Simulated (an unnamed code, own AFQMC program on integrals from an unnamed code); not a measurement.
# BSiH (singlet): quantum Monte Carlo beside coupled cluster, 6-31G, part 2 of 3

unnamed code, Gaussian basis, and an in-house AFQMC program on its integrals; all values are calculated; 6-31G, frozen cores. Earlier steps stand in the parts before.

## 15. Free-projection AFQMC, CISD trial on RHF

It reads the integrals that the CCSD(T) run on this determinant wrote.

Started as:

```sh
$ afqmc ham --method free --trial cisd --walkers 200 --time-step 0.03 --max-blocks 80 --target-error 0.00034 --factor-cut 1e-05 --seed 1156 --times 0,0.3,0.6,1.2,1.8,2.4,3.6,4.8,6 --taylor-order 8
```

Log:

```text
orbitals 18  electrons 4 4  factors 106 of 298
reference energy -313.89529032 Eh
CCSD correlation -0.12400781 Eh in 16 cycles, weight of the determinant in the CISD state 0.8235
repeat  energy at the last time / Eh  error
    10  -314.027133  0.000855
    20  -314.026614  0.000759
    30  -314.027486  0.000648
    40  -314.027627  0.000578
    50  -314.027521  0.000495
    60  -314.027797  0.000440
    70  -314.027839  0.000389
    80  -314.027659  0.000373
time / (1/Eh)  energy / Eh  error  mean overlap
  0.00  -314.019505  0.000136  1.2153
  0.30  -314.022121  0.000153  1.2193
  0.60  -314.023649  0.000161  1.2212
  1.20  -314.025484  0.000148  1.2228
  1.80  -314.026464  0.000157  1.2217
  2.40  -314.027109  0.000192  1.2228
  3.60  -314.027901  0.000255  1.2170
  4.80  -314.028018  0.000283  1.2256
  6.00  -314.027659  0.000373  1.2489
energy -314.027659 +/- 0.000373 Eh
```

Energy -8545.1279 ± 0.0101 eV. Caveats: remainder of the start not in the error.

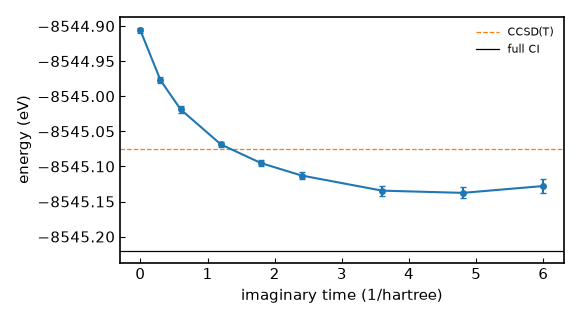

Energy against projection time, with error bars.

## 16. Free-projection AFQMC, first-order trial on RHF (settings varied)

It reads the integrals that the CCSD(T) run on this determinant wrote.

Started as:

```sh
$ afqmc ham --method free --trial mp1 --walkers 200 --time-step 0.01 --max-blocks 120 --target-error 0.00068 --factor-cut 1e-05 --seed 2803 --times 0.0,0.2,0.4,0.8,1.2 --taylor-order 10
```

Log:

```text
orbitals 18  electrons 4 4  factors 106 of 298
reference energy -313.89529032 Eh
CCSD correlation -0.12400781 Eh in 16 cycles, weight of the determinant in the CISD state 0.8235
repeat  energy at the last time / Eh  error
    10  -314.023353  0.000662
    20  -314.024249  0.000549
    30  -314.024804  0.000448
time / (1/Eh)  energy / Eh  error  mean overlap
  0.00  -314.019682  0.000445  1.1049
  0.20  -314.021191  0.000444  1.1078
  0.40  -314.022268  0.000449  1.1107
  0.80  -314.023798  0.000454  1.1136
  1.20  -314.024813  0.000433  1.1136
energy -314.024813 +/- 0.000433 Eh
```

Energy -8545.0505 ± 0.0118 eV. Caveats: remainder of the start not in the error.

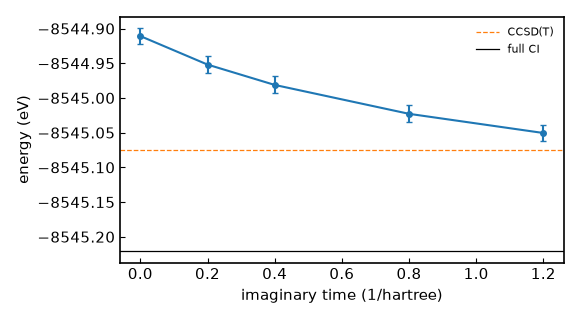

Energy against projection time, with error bars.

## 17. UHF

Input file in.yaml:

```yaml
crystal:
  periodic: [false, false, false]
  atoms:
    - {symbol: Si, position_ang: [0.000000, 0.000000, 0.174230]}
    - {symbol: B, position_ang: [0.000000, 0.000000, -1.864326]}
    - {symbol: H, position_ang: [0.000000, 0.000000, 1.690095]}
basis:
  gaussian: {orbitals: 6-31G}
magnetization: {spin_polarized: true, initial_magnetization: 0}
hamiltonian: {xc: hf}
output: {orbitals: {seedname: orbitals}}
```

Started as:

```sh
$ dft run in.yaml --threads 1 --pin off --events-out ev --progress --plain --max-ram 1843MiB
```

Log (excerpt; [...] marks lines left out):

```text
Functional definition: HF
  name "HF"
  cite "Fock, Z. Phys. 61, 126 (1930) doi:10.1007/BF01340294"
  parent pbe
[...]
298 factors; integrals over basis functions are off by at most 1.9e-4 eV
[...]
mean field -8542.48650082 eV, -313.9305885997 hartree, gradient 2.0e-6 eV, S^2 1.785010; 11 other end points of the search recorded, 0 dependent functions left out
reference -8542.48650082 eV, -313.9305885997 hartree; 10, 10 occupied and 14, 14 virtual orbitals, 298 factors
Total energy: -8542.48650082 eV, -313.9305885997 hartree
```

Run time: 0.45 s. Hardware: 1 thread of Arm Neoverse V2, shared host.

From the report: ⟨S²⟩ of the determinant 1.785 (pure singlet: 0.00). The determinant is far from a pure spin state, so its energy mixes those of several spin states (harmless only where they are near-degenerate, as at dissociation).

## 18. CCSD(T) on UHF

Edit in.yaml of step 17 so:

```diff
@@ -9,3 +9,2 @@
 magnetization: {spin_polarized: true, initial_magnetization: 0}
-hamiltonian: {xc: hf}
-output: {orbitals: {seedname: orbitals}}
+correlation: {method: ccsd_t, electrons: outside_noble_gas, hamiltonian_folder: ham}
```

Same command.

Log:

```text
Functional definition: HF
  name "HF"
  cite "Fock, Z. Phys. 61, 126 (1930) doi:10.1007/BF01340294"
  parent pbe
  exchange = exact_x
  correlation = 0
298 factors; integrals over basis functions are off by at most 1.9e-4 eV
mean field evaluation 1: about -8541.0574 eV, gradient 4.8e0 eV
mean field evaluation 2: about -8541.0854 eV, gradient 4.9e0 eV
mean field evaluation 4: about -8541.4913 eV, gradient 9.5e-1 eV
mean field evaluation 8: about -8541.5259 eV, gradient 3.9e-2 eV
mean field evaluation 16: about -8541.6639 eV, gradient 8.7e-1 eV
mean field evaluation 32: about -8542.3585 eV, gradient 4.7e-1 eV
mean field evaluation 64: about -8541.5278 eV, gradient 1.6e-2 eV
mean field evaluation 96: about -8541.0573 eV, gradient 4.8e0 eV
mean field evaluation 128: about -8542.2634 eV, gradient 1.7e0 eV
mean field evaluation 160: about -8542.4865 eV, gradient 1.4e-6 eV
mean field evaluation 192: about -8540.0607 eV, gradient 8.5e0 eV
mean field evaluation 224: about -8542.3289 eV, gradient 2.0e-1 eV
mean field evaluation 256: about -8542.4007 eV, gradient 1.2e-2 eV
mean field evaluation 288: about -8540.5036 eV, gradient 6.9e0 eV
mean field evaluation 320: about -8542.3763 eV, gradient 2.9e-1 eV
mean field evaluation 352: about -8542.4865 eV, gradient 1.3e-2 eV
mean field evaluation 384: about -8541.2616 eV, gradient 1.7e0 eV
mean field evaluation 416: about -8541.5278 eV, gradient 4.2e-4 eV
mean field evaluation 448: about -8542.3424 eV, gradient 2.9e-2 eV
mean field evaluation 480: about -8541.4616 eV, gradient 3.4e-1 eV
mean field evaluation 512: about -8542.4003 eV, gradient 2.8e-3 eV
mean field evaluation 544: about -8541.5260 eV, gradient 2.1e-3 eV
mean field evaluation 576: about -8542.3997 eV, gradient 6.5e-2 eV
mean field evaluation 608: about -8541.9023 eV, gradient 3.1e-3 eV
mean field evaluation 640: about -8539.0124 eV, gradient 7.3e-4 eV
mean field evaluation 672: about -8541.2027 eV, gradient 5.2e-1 eV
mean field evaluation 704: about -8541.3551 eV, gradient 8.6e-1 eV
mean field evaluation 736: about -8541.2510 eV, gradient 1.9e-1 eV
mean field evaluation 768: about -8541.2415 eV, gradient 2.0e-1 eV
mean field evaluation 800: about -8541.2509 eV, gradient 1.9e-1 eV
mean field evaluation 832: about -8538.0846 eV, gradient 6.5e0 eV
mean field evaluation 864: about -8541.4917 eV, gradient 4.8e-1 eV
mean field evaluation 896: about -8537.8684 eV, gradient 6.3e-1 eV
mean field evaluation 928: about -8539.5033 eV, gradient 1.5e0 eV
mean field evaluation 960: about -8538.4283 eV, gradient 7.5e0 eV
mean field evaluation 992: about -8541.4068 eV, gradient 1.6e0 eV
mean field evaluation 1024: about -8541.2632 eV, gradient 2.2e-1 eV
mean field evaluation 1056: about -8541.2820 eV, gradient 3.4e-1 eV
mean field evaluation 1088: about -8541.2187 eV, gradient 7.2e-1 eV
mean field evaluation 1120: about -8541.2388 eV, gradient 2.1e-1 eV
mean field evaluation 1152: about -8538.2926 eV, gradient 5.3e0 eV
mean field evaluation 1184: about -8539.3558 eV, gradient 8.4e0 eV
mean field evaluation 1216: about -8541.5278 eV, gradient 1.3e-4 eV
mean field -8542.48650082 eV, -313.9305885997 hartree, gradient 2.0e-6 eV, S^2 1.785010; 22 other end points of the search recorded, 0 dependent functions left out
determinant -8542.48650082 eV, -313.9305885997 hartree, with singles and doubles -8544.97603569 eV, -314.0220773187 hartree
determinant -8542.40078020 eV, -313.9274384250 hartree, with singles and doubles -8545.51122702 eV, -314.0417452374 hartree
determinant -8542.40035019 eV, -313.9274226226 hartree, with singles and doubles -8545.51911007 eV, -314.0420349340 hartree
determinant -8542.34250178 eV, -313.9252967328 hartree, with singles and doubles -8545.55489339 eV, -314.0433499468 hartree
determinant -8541.96312260 eV, -313.9113548050 hartree, with singles and doubles -8545.25413734 eV, -314.0322973660 hartree
determinant -8541.90228980 eV, -313.9091192409 hartree, with singles and doubles -8544.97895677 eV, -314.0221846665 hartree
determinant -8541.52782368 eV, -313.8953578648 hartree, with singles and doubles -8544.89972936 eV, -314.0192731128 hartree
determinant -8541.52598565 eV, -313.8952903185 hartree, with singles and doubles -8544.89989738 eV, -314.0192792874 hartree
determinant -8540.04713777 eV, -313.8409436613 hartree, with singles and doubles -8542.60187278 eV, -313.9348284413 hartree
determinant -8539.70009372 eV, -313.8281900276 hartree, with singles and doubles -8543.01569137 eV, -313.9500359939 hartree
determinant -8539.01235776 eV, -313.8029161973 hartree, with singles and doubles -8541.56798838 eV, -313.8968338903 hartree
determinant -8542.48650082 eV, -313.9305885997 hartree, with singles and doubles -8545.00797921 eV, -314.0232512217 hartree
determinant -8542.40078020 eV, -313.9274384250 hartree, with singles and doubles -8545.61130920 eV, -314.0454231896 hartree
determinant -8542.40035019 eV, -313.9274226226 hartree, with singles and doubles -8545.61084634 eV, -314.0454061799 hartree
determinant -8542.34250178 eV, -313.9252967328 hartree, with singles and doubles -8545.61512521 eV, -314.0455634255 hartree
determinant -8541.96312260 eV, -313.9113548050 hartree, with singles and doubles -8545.50225258 eV, -314.0414154327 hartree
6 core orbitals not correlated: weight in the atoms' cores, before any rotation towards them, 1.000 or more for the frozen orbitals, at most 0.000 for the correlated occupied ones
reference -8542.34250178 eV, -313.9252967328 hartree; 4, 4 occupied and 14, 14 virtual orbitals, 298 factors
second order -2.16188648 eV of doubles, -0.00000000 eV of singles
cycle   1  -3.27262335 eV  change    8.3e-8 eV  update   1.4e-6
perturbative correction -0.22852564 eV, -0.0083981623 hartree
WARN: the results are in doubt because among natural orbitals full CI differs from the method by +0.673 eV
Total energy: -8545.84365076 eV, -314.0539615847 hartree
In doubt: among natural orbitals full CI differs from the method by +0.673 eV
```

It took 3.1 s on 1 thread of Arm Neoverse V2, shared host.

From the report: ⟨S²⟩ of the determinant 1.000 (pure singlet: 0.00); correlation -3.5011 eV; T1 0.030; largest double amplitude 0.39. The determinant is far from a pure spin state, so its energy mixes those of several spin states (harmless only where they are near-degenerate, as at dissociation). The program marks this result as in doubt; its last lines say why.

This run also writes the integrals to the folder ham.

## 19. Full CI in the symmetry of the determinant

Input file in.yaml:

```yaml
crystal:
  periodic: [false, false, false]
  atoms:
    - {symbol: Si, position_ang: [0.000000, 0.000000, 0.174230]}
    - {symbol: B, position_ang: [0.000000, 0.000000, -1.864326]}
    - {symbol: H, position_ang: [0.000000, 0.000000, 1.690095]}
basis:
  gaussian: {orbitals: 6-31G, occupation: {up: {"A1": 7, "B1": 1, "B2": 2}, down: {"A1": 7, "B1": 2, "B2": 1}}}
correlation: {method: fci, electrons: outside_noble_gas}
```

The command is unchanged.

Log:

```text
Functional definition: HF
  name "HF"
  cite "Fock, Z. Phys. 61, 126 (1930) doi:10.1007/BF01340294"
  parent pbe
  exchange = exact_x
  correlation = 0
499 factors; integrals over basis functions are off by at most 1.1e-7 eV
Error: restricted determinants cannot hold 1 alpha and 2 beta electrons in irrep 1 (counted from 0)
```

Run time: 0.15 s. Hardware: 1 thread of Arm Neoverse V2, shared host.

The run was refused; it gives no energy for the table.

## 20. CCSDT(Q) on UHF

Input file in.yaml:

```yaml
crystal:
  periodic: [false, false, false]
  atoms:
    - {symbol: Si, position_ang: [0.000000, 0.000000, 0.174230]}
    - {symbol: B, position_ang: [0.000000, 0.000000, -1.864326]}
    - {symbol: H, position_ang: [0.000000, 0.000000, 1.690095]}
basis:
  gaussian: {orbitals: 6-31G}
magnetization: {spin_polarized: true, initial_magnetization: 0}
correlation: {method: ccsdt_q, electrons: outside_noble_gas}
```

Same command.

Log:

```text
Functional definition: HF
  name "HF"
  cite "Fock, Z. Phys. 61, 126 (1930) doi:10.1007/BF01340294"
  parent pbe
  exchange = exact_x
  correlation = 0
499 factors; integrals over basis functions are off by at most 1.1e-7 eV
mean field evaluation 1: about -8541.0876 eV, gradient 4.9e0 eV
mean field evaluation 2: about -8541.0890 eV, gradient 4.9e0 eV
mean field evaluation 4: about -8541.4923 eV, gradient 9.5e-1 eV
mean field evaluation 8: about -8541.5260 eV, gradient 4.1e-3 eV
mean field evaluation 16: about -8541.5224 eV, gradient 2.7e-1 eV
mean field evaluation 32: about -8542.4008 eV, gradient 1.4e-2 eV
mean field evaluation 64: about -8541.9900 eV, gradient 3.9e0 eV
mean field evaluation 96: about -8541.3050 eV, gradient 7.5e0 eV
mean field evaluation 128: about -8542.4865 eV, gradient 1.2e-4 eV
mean field evaluation 160: about -8541.8805 eV, gradient 2.2e0 eV
mean field evaluation 192: about -8542.3896 eV, gradient 3.6e-1 eV
mean field evaluation 224: about -8537.5000 eV, gradient 7.7e0 eV
mean field evaluation 256: about -8542.3637 eV, gradient 8.9e-1 eV
mean field evaluation 288: about -8537.5419 eV, gradient 7.7e0 eV
mean field evaluation 320: about -8541.9996 eV, gradient 1.1e0 eV
mean field evaluation 352: about -8542.3425 eV, gradient 6.0e-4 eV
mean field evaluation 384: about -8541.5260 eV, gradient 1.0e-3 eV
mean field evaluation 416: about -8541.5240 eV, gradient 8.3e-2 eV
mean field evaluation 448: about -8542.3688 eV, gradient 5.9e-1 eV
mean field evaluation 480: about -8541.9023 eV, gradient 3.5e-3 eV
mean field evaluation 512: about -8540.2390 eV, gradient 3.8e0 eV
mean field evaluation 544: about -8541.2830 eV, gradient 3.5e-1 eV
mean field evaluation 576: about -8541.2827 eV, gradient 3.4e-1 eV
mean field evaluation 608: about -8541.1811 eV, gradient 1.4e0 eV
mean field evaluation 640: about -8541.2261 eV, gradient 3.4e-1 eV
mean field evaluation 672: about -8541.2821 eV, gradient 3.4e-1 eV
mean field evaluation 704: about -8542.3425 eV, gradient 4.8e-4 eV
mean field evaluation 736: about -8541.5279 eV, gradient 3.4e-3 eV
mean field evaluation 768: about -8541.3929 eV, gradient 1.4e0 eV
mean field evaluation 800: about -8538.8355 eV, gradient 1.5e-1 eV
mean field evaluation 832: about -8541.2080 eV, gradient 9.2e-1 eV
mean field evaluation 864: about -8541.2614 eV, gradient 2.0e-1 eV
mean field evaluation 896: about -8542.3393 eV, gradient 3.2e-2 eV
mean field evaluation 928: about -8539.6960 eV, gradient 4.3e-2 eV
mean field -8542.48654790 eV, -313.9305903299 hartree, gradient 7.7e-6 eV, S^2 1.785007; 22 other end points of the search recorded, 0 dependent functions left out
determinant -8542.48654790 eV, -313.9305903299 hartree, with singles and doubles -8544.97607869 eV, -314.0220788991 hartree
determinant -8542.40082956 eV, -313.9274402391 hartree, with singles and doubles -8545.51126916 eV, -314.0417467862 hartree
determinant -8542.40039963 eV, -313.9274244395 hartree, with singles and doubles -8545.51915464 eV, -314.0420365723 hartree
determinant -8542.34254696 eV, -313.9252983932 hartree, with singles and doubles -8545.55493838 eV, -314.0433516001 hartree
determinant -8541.96317578 eV, -313.9113567594 hartree, with singles and doubles -8545.25418059 eV, -314.0322989555 hartree
determinant -8541.90233655 eV, -313.9091209590 hartree, with singles and doubles -8544.97899675 eV, -314.0221861358 hartree
determinant -8541.52785559 eV, -313.8953590374 hartree, with singles and doubles -8544.89975604 eV, -314.0192740935 hartree
determinant -8541.52601571 eV, -313.8952914231 hartree, with singles and doubles -8544.89992599 eV, -314.0192803391 hartree
determinant -8540.04718242 eV, -313.8409453021 hartree, with singles and doubles -8542.60188402 eV, -313.9348288543 hartree
determinant -8539.70015926 eV, -313.8281924360 hartree, with singles and doubles -8543.01576633 eV, -313.9500387485 hartree
determinant -8539.01241811 eV, -313.8029184151 hartree, with singles and doubles -8541.56805297 eV, -313.8968362640 hartree
determinant -8542.48654790 eV, -313.9305903299 hartree, with singles and doubles -8545.00802367 eV, -314.0232528555 hartree
determinant -8542.40082956 eV, -313.9274402391 hartree, with singles and doubles -8545.61135353 eV, -314.0454248188 hartree
determinant -8542.40039963 eV, -313.9274244395 hartree, with singles and doubles -8545.61089196 eV, -314.0454078565 hartree
determinant -8542.34254696 eV, -313.9252983932 hartree, with singles and doubles -8545.61517032 eV, -314.0455650833 hartree
determinant -8541.96317578 eV, -313.9113567594 hartree, with singles and doubles -8545.50230085 eV, -314.0414172066 hartree
6 core orbitals not correlated: weight in the atoms' cores, before any rotation towards them, 1.000 or more for the frozen orbitals, at most 0.000 for the correlated occupied ones
reference -8542.34254696 eV, -313.9252983932 hartree; 4, 4 occupied and 14, 14 virtual orbitals, 499 factors
second order -2.16190311 eV of doubles, -0.00000000 eV of singles
cycle   1  -2.68167599 eV  change   -5.2e-1 eV  update   1.1e-1
cycle   2  -3.08374977 eV  change   -4.0e-1 eV  update   6.3e-2
cycle   3  -3.31516898 eV  change   -2.3e-1 eV  update   4.2e-2
cycle   4  -3.34422715 eV  change   -2.9e-2 eV  update   2.8e-2
cycle   5  -3.37595697 eV  change   -3.2e-2 eV  update   2.5e-2
cycle   6  -3.41796566 eV  change   -4.2e-2 eV  update   2.3e-2
cycle   7  -3.47613038 eV  change   -5.8e-2 eV  update   2.2e-2
cycle   8  -3.65745306 eV  change   -1.8e-1 eV  update   1.8e-2
cycle   9  -3.65250911 eV  change    4.9e-3 eV  update   8.2e-3
cycle  10  -3.66779046 eV  change   -1.5e-2 eV  update   5.6e-3
cycle  11  -3.68443585 eV  change   -1.7e-2 eV  update   2.8e-3
cycle  12  -3.66842560 eV  change    1.6e-2 eV  update   1.8e-3
cycle  13  -3.67993421 eV  change   -1.2e-2 eV  update   1.7e-3
cycle  14  -3.67677465 eV  change    3.2e-3 eV  update   5.7e-4
cycle  15  -3.67859672 eV  change   -1.8e-3 eV  update   5.4e-4
cycle  16  -3.67999967 eV  change   -1.4e-3 eV  update   2.4e-4
cycle  17  -3.68000891 eV  change   -9.2e-6 eV  update   6.8e-5
cycle  18  -3.68004689 eV  change   -3.8e-5 eV  update   3.4e-5
cycle  19  -3.68007870 eV  change   -3.2e-5 eV  update   1.9e-5
cycle  20  -3.68008598 eV  change   -7.3e-6 eV  update   1.0e-5
cycle  21  -3.68008392 eV  change    2.1e-6 eV  update   4.3e-6
cycle  22  -3.68008185 eV  change    2.1e-6 eV  update   2.1e-6
cycle  23  -3.68007721 eV  change    4.6e-6 eV  update   1.1e-6
cycle  24  -3.68007946 eV  change   -2.2e-6 eV  update   5.0e-7
cycle  25  -3.68007954 eV  change   -8.4e-8 eV  update   2.1e-7
cycle  26  -3.68007964 eV  change   -9.4e-8 eV  update   1.0e-7
perturbative correction -0.04111519 eV, -0.0015109555 hartree
WARN: the results are in doubt because among natural orbitals full CI differs from the method by +0.828 eV
Total energy: -8546.06374179 eV, -314.0620497809 hartree
In doubt: among natural orbitals full CI differs from the method by +0.828 eV
```

Wall time 6 s (1 thread of Arm Neoverse V2, shared host).

From the report: ⟨S²⟩ of the determinant 1.000 (pure singlet: 0.00); correlation -3.7212 eV; T1 0.027; largest double amplitude 0.91. The determinant is far from a pure spin state, so its energy mixes those of several spin states (harmless only where they are near-degenerate, as at dissociation). The program marks this result as in doubt; its last lines say why.

[end of part 2 of 3]
